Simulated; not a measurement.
# Charge state 0 of Ca_Si in Si3N4 (P6_3/m)

Wanted: the geometry of Ca_Si at charge 0 in Si3N4 (P6_3/m), and the states that it brings. We take a cell of 126 host atoms with 1 Si taken out and 1 Ca put in.

Method: plane-wave PAW DFT, PBEsol; relaxation and single points of a defect supercell.

## Step 1: Set-up

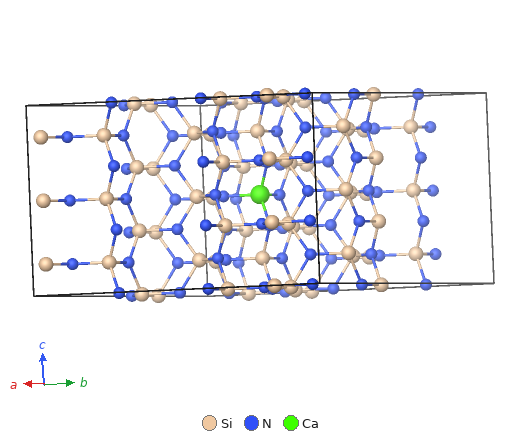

The cell as given, slightly off an axis (silicon light orange, nitrogen blue, calcium green). Some periodic images of atoms are drawn too.

The cell holds 126 atoms: 53 Si, 72 N and 1 Ca. Its edges and angles: a = 13.206 Å, b = 13.206 Å, c = 8.731 Å, α = 90.0°, β = 90.0°, γ = 120.0°. It derives from Si3N4 (space group P6_3/m). Nearest the centre at fractional (0.353, 0.473, 0.583): Ca44 at 0.00 Å, N62 at 1.73 Å, N113 at 1.74 Å, N71 at 1.74 Å, N67 at 1.74 Å, Si86 at 2.91 Å, Si2 at 2.91 Å, Si56 at 3.00 Å.

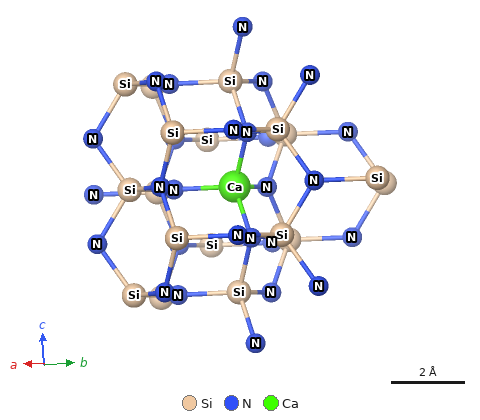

The atoms within 5 Å of the centre.

Known beforehand: the electronic dielectric constant, (4.29, 4.29, 4.37), and the static one, (8.29, 8.29, 8.25), from a response run on this crystal (DFPT, PBEsol) at that run's own cell.

The cell's shortest repeat is 8.7 Å.

The run is spin-polarised, with the moment locked to 2 μB.

## Step 2: Relaxing the atoms, PBEsol

Each atom starts 0.05 Å or so off its site in a random direction: a symmetric start keeps its symmetry, and would miss off-centre moves and Jahn–Teller distortions. Forces are taken at one point at (¼, ¼, ¼). The moment is locked at 2 μB to get this spin state; other moments, where tried, are runs of their own.

Input file q0_M2.relax/input.yaml:

```yaml
crystal:
  lattice:
    - [11.43668588, 6.60297367, 0.0]
    - [-11.43668588, 6.60297367, 0.0]
    - [0.0, 0.0, 2.91025578]
  atoms:
    - { symbol: Si, position: [0.01950046, 0.80655545, 0.75] }
    - { symbol: Si, position: [0.3528338, 0.47322211, 0.75] }
    - { symbol: Si, position: [0.68616713, 0.13988878, 0.75] }
    - { symbol: Si, position: [0.21294502, 0.01950046, 0.25] }
    - { symbol: Si, position: [0.54627835, 0.68616713, 0.25] }
    - { symbol: Si, position: [0.87961168, 0.3528338, 0.25] }
    - { symbol: Si, position: [0.13988878, 0.45372165, 0.25] }
    - { symbol: Si, position: [0.47322211, 0.12038832, 0.25] }
    - { symbol: Si, position: [0.80655545, 0.78705498, 0.25] }
    - { symbol: Si, position: [0.19344455, 0.21294502, 0.75] }
    - { symbol: Si, position: [0.52677789, 0.87961168, 0.75] }
    - { symbol: Si, position: [0.86011122, 0.54627835, 0.75] }
    - { symbol: Si, position: [0.12038832, 0.6471662, 0.75] }
    - { symbol: Si, position: [0.45372165, 0.31383287, 0.75] }
    - { symbol: Si, position: [0.78705498, 0.98049954, 0.75] }
    - { symbol: Si, position: [0.31383287, 0.86011122, 0.25] }
    - { symbol: Si, position: [0.6471662, 0.52677789, 0.25] }
    - { symbol: Si, position: [0.98049954, 0.19344455, 0.25] }
    - { symbol: "N", position: [0.0, 0.66666667, 0.75] }
    - { symbol: "N", position: [0.33333333, 0.33333333, 0.75] }
    - { symbol: "N", position: [0.66666667, 0.0, 0.75] }
    - { symbol: "N", position: [0.0, 0.33333333, 0.25] }
    - { symbol: "N", position: [0.33333333, 0.0, 0.25] }
    - { symbol: "N", position: [0.66666667, 0.66666667, 0.25] }
    - { symbol: "N", position: [0.21345843, 0.45653274, 0.75] }
    - { symbol: "N", position: [0.54679176, 0.12319941, 0.75] }
    - { symbol: "N", position: [0.8801251, 0.78986608, 0.75] }
    - { symbol: "N", position: [0.09025902, 0.8801251, 0.25] }
    - { symbol: "N", position: [0.42359235, 0.54679176, 0.25] }
    - { symbol: "N", position: [0.75692569, 0.21345843, 0.25] }
    - { symbol: "N", position: [0.12319941, 0.57640765, 0.25] }
    - { symbol: "N", position: [0.45653274, 0.24307431, 0.25] }
    - { symbol: "N", position: [0.78986608, 0.90974098, 0.25] }
    - { symbol: "N", position: [0.21013392, 0.09025902, 0.75] }
    - { symbol: "N", position: [0.54346726, 0.75692569, 0.75] }
    - { symbol: "N", position: [0.87680059, 0.42359235, 0.75] }
    - { symbol: "N", position: [0.1198749, 0.21013392, 0.25] }
    - { symbol: "N", position: [0.45320824, 0.87680059, 0.25] }
    - { symbol: "N", position: [0.78654157, 0.54346726, 0.25] }
    - { symbol: "N", position: [0.24307431, 0.78654157, 0.75] }
    - { symbol: "N", position: [0.57640765, 0.45320824, 0.75] }
    - { symbol: "N", position: [0.90974098, 0.1198749, 0.75] }
  supercell: [1, 1, 3]
  defects: [{ substitution: { at: 43, symbol: Ca } }]
basis:
  ecutwfc: 420
  xc_grid: 2
hamiltonian:
  xc: pbesol
  pseudopotentials: { kind: paw, paw: { folder: soft_1 }, xc_functional: pbe }
kpoints:
  mp_grid: { grid: [1, 1, 1], shift: [0.25, 0.25, 0.25] }
magnetization:
  spin_polarized: true
  initial_magnetization: 2
  spin_locking: { lock_magnetization: hard }
scf:
  occupations: { method: fixed }
  max_iter: 60
output:
  forces: true
  charged_corrections: { epsilon: [4.29, 4.29, 4.37], static_epsilon: [8.29, 8.29, 8.25] }
relax:
  f_tol: 0.02
  max_steps: 80
  random_displacement: { amplitude: 0.05, seed: 4465 }
checkpoint:
  write: "../q0_M2.relax.run"
  compress: false
  write_wavefunctions: true
  write_every: 100000
```

Command:

```sh
> dft run input.yaml --threads 4 --pin off --max-ram 15073MiB --backend cpu --events-out ev --progress --plain --runs-dir out
```

Numbers of over 12 decimals in the logs are rounded to 6 here.

The log of the run:

```text
[... repeated set-up lines and file paths are left out, and long positions are rounded to six places ...]
Engine: dft, x86_64-unknown-linux-gnu
Pseudopotentials: kind: paw
Pseudopotential: Si, paw, valence charge 4, recommended cutoff 420 eV (normal), soft_1/Si.paw
Pseudopotential: N, paw, valence charge 5, recommended cutoff 420 eV (normal), soft_1/N.paw
Pseudopotential: Ca, paw, valence charge 10, recommended cutoff 420 eV (normal), soft_1/Ca.paw
Functional definition: PBEsol
  exchange = pbesol_x
  correlation = pbesol_c
Crystal: 126 atoms, lattice volume = 1318.628 Å³
Basis set: ecut = 420 eV, 25805 PW (Γ), exchange–correlation on 180×180×120 points (8 copies of the dense FFT grid, shifted against one another)
Bands: 418, of which v1, the nominal top of the filled ones, is band 291 counted from 1 (290 counted from 0)
Symmetry: 1 space group operations
k-points: 1
Non-local potential: Si, projectors of the file, l = 0: 2, l = 1: 2, l = 2: 1
Non-local potential: N, projectors of the file, l = 0: 2, l = 1: 2, l = 2: 1
Non-local potential: Ca, projectors of the file, l = 0: 3, l = 1: 2, l = 2: 2
PAW form: soft (Blöchl's): semilocal exchange-correlation on the pseudo side does not see the compensation charge
PAW frozen core: Si, regenerated for the run's functional, and the local potential with it (the file was generated under x = pbe(κ = 0.804, μ = 0.219515), c = pbe(β = 0.066725))
PAW frozen core: N, regenerated for the run's functional, and the local potential with it (the file was generated under x = pbe(κ = 0.804, μ = 0.219515), c = pbe(β = 0.066725))
PAW frozen core: Ca, regenerated for the run's functional, and the local potential with it (the file was generated under x = pbe(κ = 0.804, μ = 0.219515), c = pbe(β = 0.066725))
PAW one-centre angular grid: Si, 110 points (default); XC on 64 Gauss nodes
PAW one-centre angular grid: N, 110 points (default); XC on 64 Gauss nodes
PAW one-centre angular grid: Ca, 110 points (default); XC on 64 Gauss nodes
Initial density: superposition of atomic densities (chi_scale 0.1, normalization cell, long waves kept (reshape's long-wave potential 0.40 eV rms))
Starting moments: Σ|m| = 2 μB on 126 of 126 sites
Initial wavefunctions: pseudopotential atomic-orbital guess
Functional: x = pbesol(κ = 0.804, μ = 0.123457), c = pbesol(β = 0.046)
SCF iter   1: F=—  HF=-62231.394435 eV  |F-HF|=—  |Δ(HF+E_count)|=         —  Δρ=7.50e-2 (↑7.50e-2 ↓7.41e-2)  dr2=3.62e2  dr2_m=1.77e-1  M=2.000 μB ∫|m|=2.024 μB  β_m=0.30  ethr=3.10e-3  ⟨swp⟩=7.0  Hψ=3897  notcnv=0  defer=246
preconditioner: auto → Resta (q_TF=auto, 2.381 Å⁻¹)  ε∞=3.6  [insulator: Δε(μ)=0.065 eV  Ē_g=15.189 eV  n_scr=282 (ndim 8)  ℏωp=24.5 eV  f_vac=0.008  ε∞_Penn≈3.6]
spin=Collinear: Resta preconditioning applied to the charge; magnetization (m = ρ↑ − ρ↓) channel mixes plain (no charge-response kernel on spin).
SCF iter   2: F=—  HF=-62146.904345 eV  |F-HF|=—  |Δ(HF+E_count)|=    8.45e1  Δρ=3.94e-2 (↑3.94e-2 ↓3.88e-2)  dr2=1.05e2  dr2_m=3.08e-2  M=2.000 μB ∫|m|=2.023 μB  β_m=0.45  ethr=3.10e-3  ⟨swp⟩=4.5  Hψ=2325  notcnv=0  defer=250
SCF iter   3: F=—  HF=-62120.779448 eV  |F-HF|=—  |Δ(HF+E_count)|=    2.61e1  Δρ=2.02e-2 (↑1.43e-2 ↓2.02e-2)  dr2=1.27e1  dr2_m=4.91e-1  M=2.000 μB ∫|m|=2.262 μB  β_m=0.56  ethr=3.10e-3  ⟨swp⟩=4.5  Hψ=2073  notcnv=0  defer=249
SCF iter   4: F=—  HF=-62119.088088 eV  |F-HF|=—  |Δ(HF+E_count)|=    1.69e0  Δρ=1.14e-2 (↑8.64e-3 ↓1.14e-2)  dr2=6.45e0  dr2_m=1.11e-1  M=2.000 μB ∫|m|=2.102 μB  β_m=0.54  ethr=2.19e-3  ⟨swp⟩=3.5  Hψ=1446  notcnv=0  defer=249
SCF iter   5: F=—  HF=-62118.867509 eV  |F-HF|=—  |Δ(HF+E_count)|=   2.21e-1  Δρ=6.77e-3 (↑3.40e-3 ↓6.77e-3)  dr2=1.81e0  dr2_m=1.02e-1  M=2.000 μB ∫|m|=2.171 μB  β_m=0.48  ethr=1.11e-3  ⟨swp⟩=3.0  Hψ=1297  notcnv=0  defer=249
SCF iter   6: F=—  HF=-62118.639361 eV  |F-HF|=—  |Δ(HF+E_count)|=   2.28e-1  Δρ=2.91e-3 (↑1.42e-3 ↓2.91e-3)  dr2=3.11e-1  dr2_m=3.11e-2  M=2.000 μB ∫|m|=2.127 μB  β_m=0.68  ethr=3.12e-4  ⟨swp⟩=3.5  Hψ=1035  notcnv=0  defer=250
SCF iter   7: F=—  HF=-62118.659469 eV  |F-HF|=—  |Δ(HF+E_count)|=   2.01e-2  Δρ=3.07e-3 (↑9.80e-4 ↓3.07e-3)  dr2=3.43e-1  dr2_m=1.88e-2  M=2.000 μB ∫|m|=2.099 μB  β_m=0.54  ethr=5.34e-5  ⟨swp⟩=4.0  Hψ=1314  notcnv=0  defer=250
SCF iter   8: F=—  HF=-62118.638382 eV  |F-HF|=—  |Δ(HF+E_count)|=   2.11e-2  Δρ=1.35e-3 (↑4.84e-4 ↓1.35e-3)  dr2=5.88e-2  dr2_m=4.55e-3  M=2.000 μB ∫|m|=2.094 μB  β_m=0.53  ethr=5.34e-5  ⟨swp⟩=3.5  Hψ=1179  notcnv=0  defer=250
SCF iter   9: F=—  HF=-62118.639584 eV  |F-HF|=—  |Δ(HF+E_count)|=   1.20e-3  Δρ=4.47e-4 (↑2.57e-4 ↓4.47e-4)  dr2=8.40e-3  dr2_m=3.95e-4  M=2.000 μB ∫|m|=2.092 μB  β_m=0.53  ethr=1.01e-5  ⟨swp⟩=3.0  Hψ=1107  notcnv=0  defer=250
SCF iter  10: F=—  HF=-62118.641098 eV  |F-HF|=—  |Δ(HF+E_count)|=   1.51e-3  Δρ=2.35e-4 (↑1.28e-4 ↓2.35e-4)  dr2=2.49e-3  dr2_m=8.69e-5  M=2.000 μB ∫|m|=2.091 μB  β_m=0.50  ethr=1.44e-6  ⟨swp⟩=2.0  Hψ=1419  notcnv=0  defer=250
SCF iter  11: F=—  HF=-62118.641936 eV  |F-HF|=—  |Δ(HF+E_count)|=   8.39e-4  Δρ=8.06e-5 (↑5.37e-5 ↓8.06e-5)  dr2=3.58e-4  dr2_m=1.23e-5  M=2.000 μB ∫|m|=2.091 μB  β_m=0.68  ethr=4.28e-7  ⟨swp⟩=2.0  Hψ=1102  notcnv=0  defer=250
SCF iter  12: F=—  HF=-62118.642467 eV  |F-HF|=—  |Δ(HF+E_count)|=   5.31e-4  Δρ=5.44e-5 (↑3.14e-5 ↓5.44e-5)  dr2=1.27e-4  dr2_m=5.13e-6  M=2.000 μB ∫|m|=2.092 μB  β_m=0.63  ethr=6.15e-8  ⟨swp⟩=2.0  Hψ=1030  notcnv=0  defer=250
SCF iter  13: F=—  HF=-62118.642540 eV  |F-HF|=—  |Δ(HF+E_count)|=   7.32e-5  Δρ=3.29e-5 (↑1.43e-5 ↓3.29e-5)  dr2=3.91e-5  dr2_m=2.22e-6  M=2.000 μB ∫|m|=2.092 μB  β_m=0.56  ethr=2.18e-8  ⟨swp⟩=2.0  Hψ=1168  notcnv=0  defer=250
SCF iter  14: F=—  HF=-62118.642547 eV  |F-HF|=—  |Δ(HF+E_count)|=   6.52e-6  Δρ=1.06e-5 (↑7.65e-6 ↓1.06e-5)  dr2=4.28e-6  dr2_m=2.82e-7  M=2.000 μB ∫|m|=2.092 μB  β_m=0.58  ethr=1.72e-9  ⟨swp⟩=2.0  Hψ=2593  notcnv=0
SCF iter  15: F=-62118.642549 eV  HF=-62118.642549 eV  |F-HF|=1.69e-7  |Δ(HF+E_count)|=   1.77e-6  Δρ=4.66e-6 (↑3.75e-6 ↓4.66e-6)  dr2=8.86e-7  dr2_m=4.30e-8  M=2.000 μB ∫|m|=2.092 μB  ethr=7.35e-10  ⟨swp⟩=3.0  Hψ=1764  notcnv=0
SCF 1 converged in 15 iterations: F = -62118.642549 eV  dr2 = 8.86e-7
  greatest PAW one-centre occupation: 0.997 electrons in one spin orbital (limit 2), on the Ca atom at site 43 (counted from 0), in its partial waves of l = 0
relax step   1: F+E_penalty+E_count = -62118.64254877 eV  Δ(F+E_penalty+E_count) = +0.000e0 eV  max|allowed force component| = 9.853e0 eV/Å  Δτ_max = 0.0000 Å  (15 SCF iters, dr2 threshold 1.00e-5 eV, accepted)
[...]
relax step  18: F+E_penalty+E_count = -62129.90417815 eV  Δ(F+E_penalty+E_count) = -1.133e-3 eV  max|allowed force component| = 7.297e-2 eV/Å  Δτ_max = 0.0424 Å  (10 SCF iters, dr2 threshold 1.77e-6 eV, accepted)
relax step  19: F+E_penalty+E_count = -62129.90383993 eV  Δ(F+E_penalty+E_count) = +3.382e-4 eV  max|allowed force component| = 8.831e-2 eV/Å  Δτ_max = 0.0477 Å  (10 SCF iters, dr2 threshold 2.61e-6 eV, rejected (line search))
relax step  20: F+E_penalty+E_count = -62129.90544702 eV  Δ(F+E_penalty+E_count) = -1.269e-3 eV  max|allowed force component| = 6.487e-2 eV/Å  Δτ_max = 0.0210 Å  (12 SCF iters, accepted)
relax step  21: F+E_penalty+E_count = -62129.90723702 eV  Δ(F+E_penalty+E_count) = -1.790e-3 eV  max|allowed force component| = 2.707e-2 eV/Å  Δτ_max = 0.0101 Å  (9 SCF iters, dr2 threshold 3.32e-6 eV, accepted)
relax step  22: F+E_penalty+E_count = -62129.90738736 eV  Δ(F+E_penalty+E_count) = -1.503e-4 eV  max|allowed force component| = 2.171e-2 eV/Å  Δτ_max = 0.0039 Å  (9 SCF iters, accepted)
relax step  23: F+E_penalty+E_count = -62129.90746800 eV  Δ(F+E_penalty+E_count) = -8.063e-5 eV  max|allowed force component| = 2.057e-2 eV/Å  Δτ_max = 0.0018 Å  (8 SCF iters, accepted)
SCF iter   1: F=—  HF=-62129.908241 eV  |F-HF|=—  |Δ(HF+E_count)|=         —  Δρ=2.00e-4 (↑1.22e-4 ↓2.00e-4)  dr2=1.12e-3  dr2_m=1.04e-4  M=2.000 μB ∫|m|=2.154 μB  β_m=0.30  ethr=1.78e-6  ⟨swp⟩=5.0  Hψ=1599  notcnv=0  defer=250
SCF iter   2: F=—  HF=-62129.908124 eV  |F-HF|=—  |Δ(HF+E_count)|=   1.17e-4  Δρ=1.31e-4 (↑8.65e-5 ↓1.31e-4)  dr2=2.96e-4  dr2_m=5.05e-5  M=2.000 μB ∫|m|=2.154 μB  β_m=0.38  ethr=1.92e-7  ⟨swp⟩=2.0  Hψ=1432  notcnv=0  defer=248
SCF iter   3: F=—  HF=-62129.908095 eV  |F-HF|=—  |Δ(HF+E_count)|=   2.88e-5  Δρ=7.58e-5 (↑5.60e-5 ↓7.58e-5)  dr2=1.17e-4  dr2_m=1.83e-5  M=2.000 μB ∫|m|=2.154 μB  β_m=0.57  ethr=5.09e-8  ⟨swp⟩=2.0  Hψ=1174  notcnv=0  defer=242
SCF iter   4: F=—  HF=-62129.908084 eV  |F-HF|=—  |Δ(HF+E_count)|=   1.11e-5  Δρ=5.63e-5 (↑1.41e-5 ↓5.63e-5)  dr2=9.28e-5  dr2_m=8.19e-6  M=2.000 μB ∫|m|=2.155 μB  β_m=0.46  ethr=2.01e-8  ⟨swp⟩=2.0  Hψ=1175  notcnv=0  defer=242
SCF iter   5: F=—  HF=-62129.907588 eV  |F-HF|=—  |Δ(HF+E_count)|=   4.95e-4  Δρ=1.60e-5 (↑7.85e-6 ↓1.60e-5)  dr2=6.28e-6  dr2_m=7.68e-7  M=2.000 μB ∫|m|=2.154 μB  β_m=0.49  ethr=1.59e-8  ⟨swp⟩=2.0  Hψ=1032  notcnv=0  defer=242
SCF iter   6: F=—  HF=-62129.907588 eV  |F-HF|=—  |Δ(HF+E_count)|=   2.16e-7  Δρ=6.84e-6 (↑3.85e-6 ↓6.84e-6)  dr2=1.20e-6  dr2_m=1.52e-7  M=2.000 μB ∫|m|=2.154 μB  β_m=0.52  ethr=1.08e-9  ⟨swp⟩=2.0  Hψ=1174  notcnv=0  defer=242
SCF iter   7: F=—  HF=-62129.907588 eV  |F-HF|=—  |Δ(HF+E_count)|=   5.83e-9  Δρ=2.30e-6 (↑1.62e-6 ↓2.30e-6)  dr2=1.50e-7  dr2_m=1.87e-8  M=2.000 μB ∫|m|=2.154 μB  β_m=0.56  ethr=2.07e-10  ⟨swp⟩=2.0  Hψ=1176  notcnv=0  defer=242
iter 8 did not close the SCF: its close was put off for a magnetic moment that had not settled (scf_convergence_deferred on its scf_iter line)
SCF iter   8: F=-62129.907588 eV  HF=-62129.907588 eV  |F-HF|=5.22e-9  |Δ(HF+E_count)|=   1.47e-8  Δρ=9.70e-7 (↑7.35e-7 ↓9.70e-7)  dr2=3.13e-8  dr2_m=2.75e-9  M=2.000 μB ∫|m|=2.154 μB  β_m=0.61  ethr=1.72e-11  ⟨swp⟩=3.0  Hψ=2006  notcnv=0
SCF iter   9: F=-62129.907588 eV  HF=-62129.907588 eV  |F-HF|=6.55e-10  |Δ(HF+E_count)|=   6.58e-9  Δρ=3.54e-7 (↑2.46e-7 ↓3.54e-7)  dr2=4.85e-9  dr2_m=1.89e-10  M=2.000 μB ∫|m|=2.154 μB  ethr=5.38e-12  ⟨swp⟩=1.0  Hψ=2020  notcnv=0
SCF 24 converged in 9 iterations: F = -62129.907588 eV  dr2 = 4.85e-9
relax step  24: F+E_penalty+E_count = -62129.90758816 eV  Δ(F+E_penalty+E_count) = -1.202e-4 eV  max|allowed force component| = 1.747e-2 eV/Å  Δτ_max = 0.0058 Å  (9 SCF iters, accepted)
NSCF: frozen V_eff on 1 k-points
the band table was solved once a step of the walk had ended and its energy, with any forces and stress, was formed, with the checks that follow a solve (4336 applications of the Hamiltonian). They found nothing against the state; [...]
SCF converged after 9 iterations
Stability checked in part: among states of this total moment the steps that led to this state did not find it unstable. No probe was made; neither looks for a lower state of another moment (fixed_total_moment; see scf.lower_state_search)
Magnetization: 2.0000 μB (292.0000 up, 290.0000 down)
Absolute magnetization: 2.1580 μB (∫|ρ↑−ρ↓|, with the PAW one-centre terms)
Spin contamination: 0.0038 ħ² per cell (⟨S²⟩ above its minimum at these occupations)
Per-site moments (μB) at R_I (Å): [(0.000385493, 0.710712), (9.133758610126195e-5, 0.681716), (4.900654462670671e-5, 0.708253), [... 123 left out ...]
Free energy (F): -62129.907588 eV
Harris-Foulkes:  -62129.907588 eV  (|F-HF|=6.55e-10)
Internal energy: -62129.907588 eV  (E = F + TS)
E sigma→0 (E₀):  -62129.907588 eV
Fermi energy:    8.001884 (↑ 7.985731, ↓ 8.001884) eV
--- Per-component energies (eV) ---
  E_band       = 397.663646
  E_kinetic    = 12185.559525
  E_local      = -18948.299628  (includes V_loc(G=0)·N_el)
  E_nonlocal   = 3751.466141
  E_hartree    = 6665.184877
  E_xc         = -7451.412092
  E_vxc        = -8250.321566  (∫ρ·V_xc dr)
  E_paw        = -36143.270054  (= ΣΔE_a)
  E_vpaw       = -1671.175268  (= ΣTr[D̂ρ^β])
  E_aug_tail   = 0.064779  (compensation charges beyond the density's cutoff)
  E_ewald      = -22193.015762
  E_core_change = 3.814626  (= ΣΔE_core)
  E_smearing   = -0.000000  (= −TS)
  E_closure    = -0.000000  (closes the sum)
  Σ components = -62129.907588   (vs F -62129.907588, Δ=0.00e0)
--- Forces (eV/Å), atoms counted from 1 ---
  atom   1  Si     0.00010435    -0.00022204    -0.00155145
  atom   2  Si    -0.00118522    -0.00499903    -0.00101073
  [... 41 atoms left out ...]
  atom  44  Ca    -0.00063390    -0.00052878     0.00394767
  [... 2 atoms left out ...]
  atom  47  Si    -0.00066019     0.00302204     0.00221976
  [... 4 atoms left out ...]
  atom  52  Si    -0.00264448     0.00371685     0.00835250
  [... 3 atoms left out ...]
  atom  56  Si    -0.00050424    -0.00502481     0.00546085
  [... 5 atoms left out ...]
  atom  62  N      0.00069448     0.00462968    -0.01746517
  [... 4 atoms left out ...]
  atom  67  N      0.00326879     0.00280179     0.00147490
  [... 3 atoms left out ...]
  atom  71  N      0.00005406     0.00612079     0.00036869
  [... 14 atoms left out ...]
  atom  86  Si     0.00243102    -0.00573870     0.00091371
  [... 26 atoms left out ...]
  atom 113  N     -0.00279208     0.00433034    -0.00258382
  [... 13 atoms left out ...]
  max |Σ_I F_I| component: 4.93e-5 eV/Å
--- Band table (eV) ---
  k-point 0 ↑: bands = ["-28.8324", "-10.6747", "-10.5156", "-10.3800", [... 410 left out ...] "17.1702", "17.1772", "17.2192", "17.2519"]
  k-point 0 ↓: bands = ["-28.8040", "-10.5675", "-10.4874", "-10.3547", [... 410 left out ...] "17.1822", "17.1870", "17.2320", "17.2630"]
--- Relaxed structure (24 steps of the walk, 22 accepted, 0 SCFs on fresh bases) ---
  F+E_penalty+E_count = -62129.90758816 eV   max|allowed force component| = 1.747e-2 eV/Å
  atoms:
    - { symbol: Si, position: [0.017808, 0.805154, 0.247778] }
    - { symbol: Si, position: [0.354329, 0.479647, 0.246980] }
    [... 41 atoms left out ...]
    - { symbol: Ca, position: [0.359030, 0.451856, 0.579888] }
    [... 2 atoms left out ...]
    - { symbol: Si, position: [0.552032, 0.693720, 0.412051] }
    [... 4 atoms left out ...]
    - { symbol: Si, position: [0.179117, 0.193966, 0.584486] }
    [... 3 atoms left out ...]
    - { symbol: Si, position: [0.462880, 0.304081, 0.585356] }
    [... 5 atoms left out ...]
    - { symbol: N, position: [0.323881, 0.275875, 0.589394] }
    [... 4 atoms left out ...]
    - { symbol: N, position: [0.195308, 0.452756, 0.583301] }
    [... 3 atoms left out ...]
    - { symbol: N, position: [0.436441, 0.561764, 0.389822] }
    [... 14 atoms left out ...]
    - { symbol: Si, position: [0.354342, 0.479033, 0.918166] }
    [... 26 atoms left out ...]
    - { symbol: N, position: [0.436205, 0.559526, 0.773919] }
    [... 13 atoms left out ...]
```

The job ended after 29 min (4 threads of Intel Xeon Platinum 8259CL at 2.50GHz (Skylake/Cascade Lake), shared host; peak memory 5.7 GiB; 1.8 h of CPU time).

(Continued in part 2 of 2.)

[Logs are printed without paths, hosts, clocks, repeated set-up lines and the standing remarks that a program may print on its own settings, such as how far it seeks lower states.]

[Hosts, paths, dates, database ids (printed as entryN), source tags and the programs' standing remarks are cut or masked in the printed files.]

[A defect's name tells the site on which it was built; relaxed atoms can leave that site.]

[For some hosts the program warned that the k-mesh of the response run may be too coarse for force constants and the static dielectric constant; such warnings are not shown here.]
